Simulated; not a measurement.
C₂H₈AlN: single-point calculation

The run: single-point calculation of C₂H₈AlN. Method and program: RKS PBE0-D4/def2-TZVPP.

The geometry is the product side of a reaction. The reaction was set up to form N2–H4 and to break Al1–N2 and C3–H4 (atoms counted from 1 in the order of the input); sticks are drawn by distance alone. The geometry comes from this level: PBE0-D4/def2-TZVP.

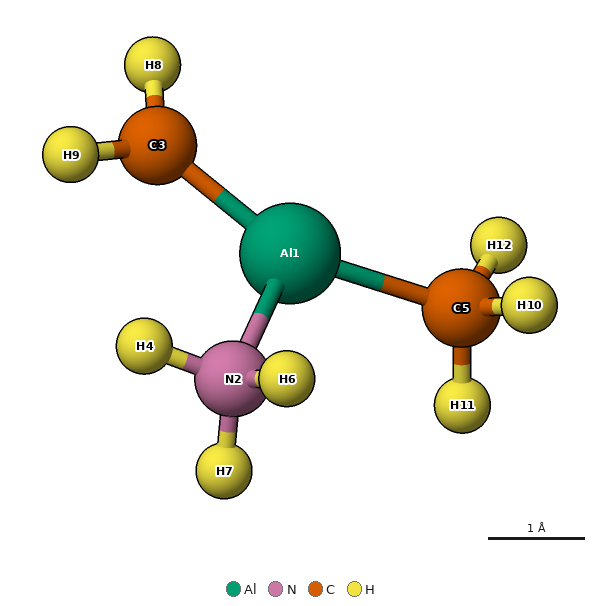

The input geometry (ball-and-stick view, seen at a tilt; atoms are numbered from 1 in the order of the input). Sticks mark near contacts. Bond lengths as drawn: Al–C 1.80 to 1.96 Å, Al–N 2.05 Å, C–H 1.09 Å and H–N 1.01 to 1.02 Å.

## Results in brief

| quantity | value |
| --- | --- |
| outcome | converged |
| total energy | −10284.8920 eV |
| mean-field energy | −10284.7281 eV |
| dispersion energy | −0.1639 eV |
| SCF solution under orbital rotations | stable |
| HOMO | −4.17 eV |
| LUMO | −0.50 eV |
| hardware | 4 threads of Intel Xeon @ 2.50GHz, 180 GiB of memory available, shared host |
| wall time | 3.9 s (CPU time 14 s) |
| peak memory | 0.52 GiB |

## Input
```yaml
crystal:
  periodic: [false, false, false]
  atoms:
    - {symbol: Al, position_ang: [-0.430536, 0.178717, -0.013015]}
    - {symbol: N, position_ang: [1.037682, -1.243971, -0.119896]}
    - {symbol: C, position_ang: [-1.945668, -0.738435, -0.335390]}
    - {symbol: H, position_ang: [0.513343, -2.090960, -0.324598]}
    - {symbol: C, position_ang: [0.480264, 1.865176, 0.389694]}
    - {symbol: H, position_ang: [1.553453, -1.392757, 0.741445]}
    - {symbol: H, position_ang: [1.715433, -1.105179, -0.862464]}
    - {symbol: H, position_ang: [-2.946290, -0.315415, -0.361755]}
    - {symbol: H, position_ang: [-1.954176, -1.811138, -0.532430]}
    - {symbol: H, position_ang: [1.018676, 1.830148, 1.342006]}
    - {symbol: H, position_ang: [1.202551, 2.143466, -0.384148]}
    - {symbol: H, position_ang: [-0.244832, 2.680448, 0.460451]}
basis:
  gaussian: {orbitals: def2-TZVPP}
hamiltonian: {xc: pbe0, dispersion: d4}
output: {orbitals: {seedname: orbitals}}
```

Command:
```bash
dft run in.yaml --threads 4 --pin off --events-out ev --progress --plain --max-ram 9574MiB
```

## Output
```
Functional definition: PBE0
  name "PBE0"
  cite "Adamo & Barone, J. Chem. Phys. 110, 6158 (1999) doi:10.1063/1.478522"
  cite "Perdew, Burke & Ernzerhof, Phys. Rev. Lett. 77, 3865 (1996) doi:10.1103/PhysRevLett.77.3865"
  parent pbe
  parameter a = 0.25
  parameter kappa = 0.804
  parameter beta = 0.06672455060314922
  exchange = (1 - a)*pbe_x(kappa = kappa, mu = beta*pi^2/3) + a*exact_x
  correlation = pbe_c(beta = beta)
1287 factors; their error is unknown
mean field evaluation 1: about -10265.5000 eV, gradient 9.2e1 eV
mean field evaluation 2: about -10240.8310 eV, gradient 1.1e2 eV
mean field evaluation 4: about -10284.4237 eV, gradient 1.2e1 eV
mean field evaluation 8: about -10284.7208 eV, gradient 2.5e-1 eV
mean field evaluation 16: about -10284.7281 eV, gradient 6.6e-5 eV
mean field -10284.72806085 eV, -377.9567849971 hartree, gradient 6.6e-5 eV, S^2 0.000000; 0 other end points of the search recorded, 0 dependent functions left out
reference -10284.72809667 eV, -377.9567863135 hartree; 20, 20 occupied and 227, 227 virtual orbitals, 1287 factors
Total energy: -10284.89204395 eV, -377.9628112648 hartree
```

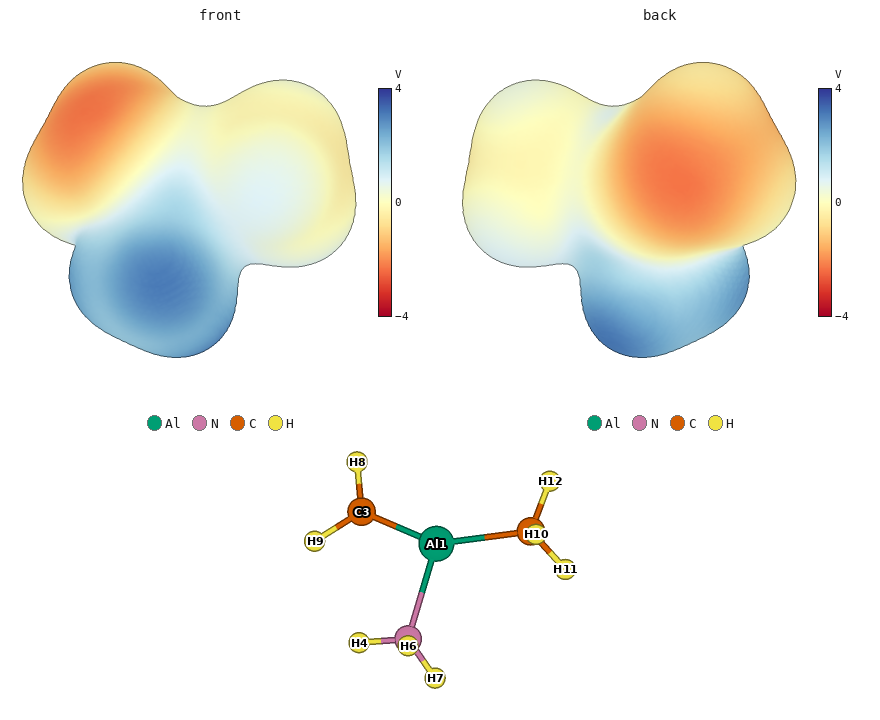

The electrostatic potential painted on the density surface at 0.002 e/bohr³, seen at a tilt and from behind; red is negative and blue positive. The bare structure is drawn below in the same view. A positive charge is drawn to the negative regions and a negative charge to the positive ones.

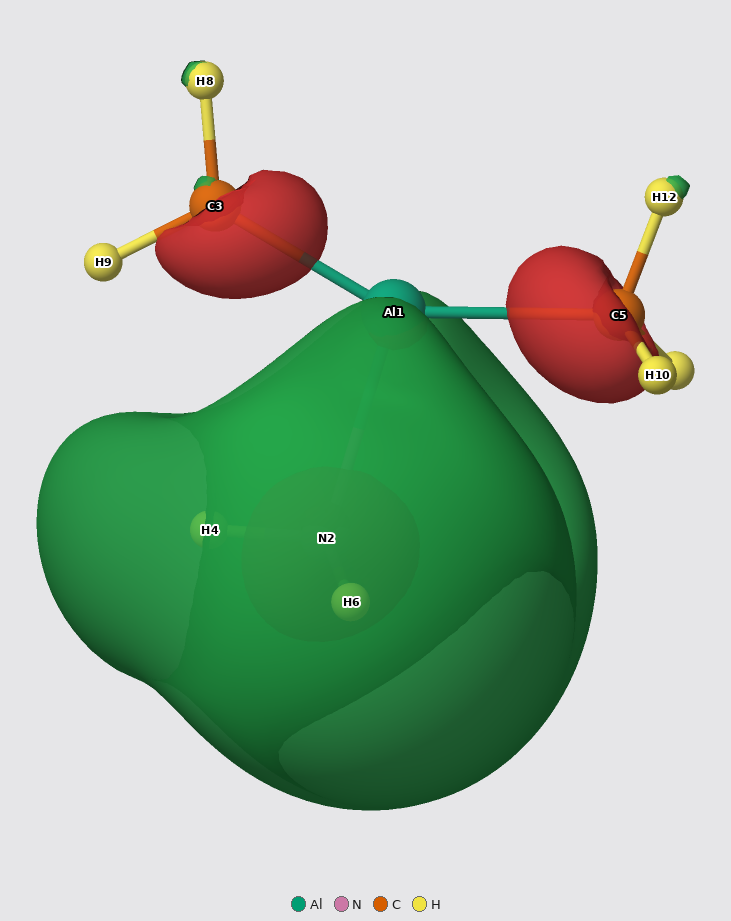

One frontier orbital at ±0.08 Å⁻³ᐟ² (green and red are the two phases), seen face on. The LUMO, at −0.50 eV. By Hirshfeld shares it lies mainly on Al1 (20 %), H6 (20 %), H7 (20 %), N2 (15 %) and H4 (10 %).

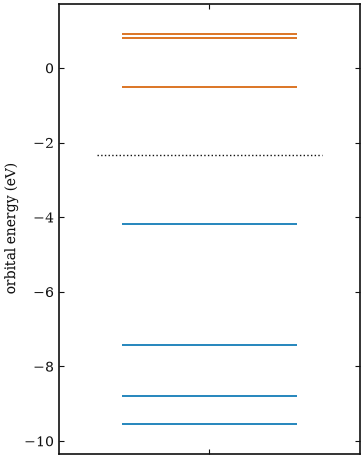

Orbital energies near the frontier; the dotted line parts filled from empty levels, and levels within 0.02 eV of each other stand side by side. Highest filled −4.17 eV, lowest empty −0.50 eV, 3.67 eV apart.
